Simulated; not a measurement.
C

```yaml
crystal:
  lattice:
    - [3.51853, 0.00000, 0.00000]
    - [0.00000, 3.51853, 0.00000]
    - [0.00000, 0.00000, 3.51853]
  atoms:
    - { symbol: C, position: [0.25000, 0.25000, 0.25000] }
    - { symbol: C, position: [0.75000, 0.75000, 0.25000] }
    - { symbol: C, position: [0.75000, 0.25000, 0.75000] }
    - { symbol: C, position: [0.25000, 0.75000, 0.75000] }
    - { symbol: C, position: [0.00000, 0.00000, 0.00000] }
    - { symbol: C, position: [0.50000, 0.50000, 0.00000] }
    - { symbol: C, position: [0.50000, 0.00000, 0.50000] }
    - { symbol: C, position: [0.00000, 0.50000, 0.50000] }
```

Space group Fd-3m; computed pressure about 15 GPa in this cell.

The calculation used Kohn-Sham DFT of a periodic cell, r2SCAN with D3(BJ), SSSP precision PAW.

Core electrons are frozen (PAW), and the valence fields are smoothed inside the atomic spheres.

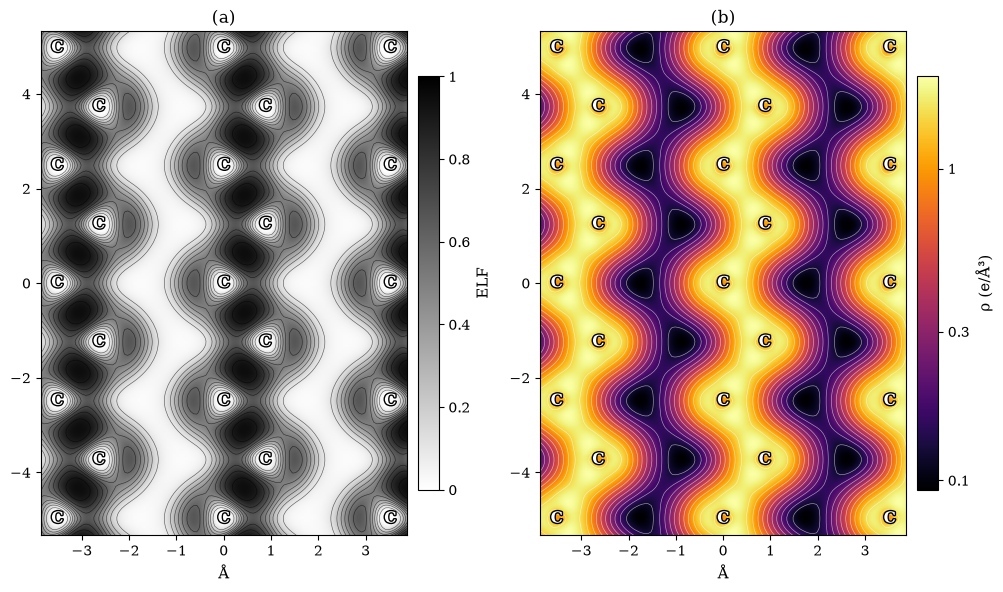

Figure 1. (a) electron localisation function; (b) valence electron density on the (011) plane of the conventional cell.

### What does the map show?

Atoms in the plane: C. C–C (1.52 Å): ρ at the midpoint is about 1.7 e/Å³; the ELF peaks at about 0.95 between the atoms; localised, covalent bonding. Between the atoms the lowest density in this plane is 0.09 e/Å³.

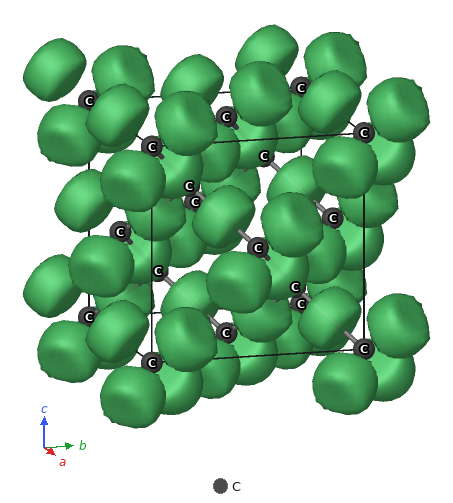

Figure 2. Isosurface of the electron localisation function at 0.7 (green), seen slightly off an axis. Core shells and regions of very low density are left out. Sticks mark near contacts.

### Describe the localisation domains.

The ELF exceeds this value in 16 regions between bonded C–C atoms (shared pairs), counted in one cell of 8 atoms. Regions shared between cells count once.

### Does the calculation give a band gap?

It is gapped, with a Kohn–Sham gap of 4.4 eV on the k-point mesh, an upper bound to the gap of this method.

The r2SCAN+D3(BJ) single point behind this (2 atoms in its input) took 2.4 s of wall time on one thread of Arm Neoverse V2, with a peak memory of 0.36 GiB. Command: `dft run input.yaml --threads 1 --pin off --max-ram 2560MiB --backend cpu --events-out ev --progress --plain --runs-dir out`. The host was shared, and the program was a development build.
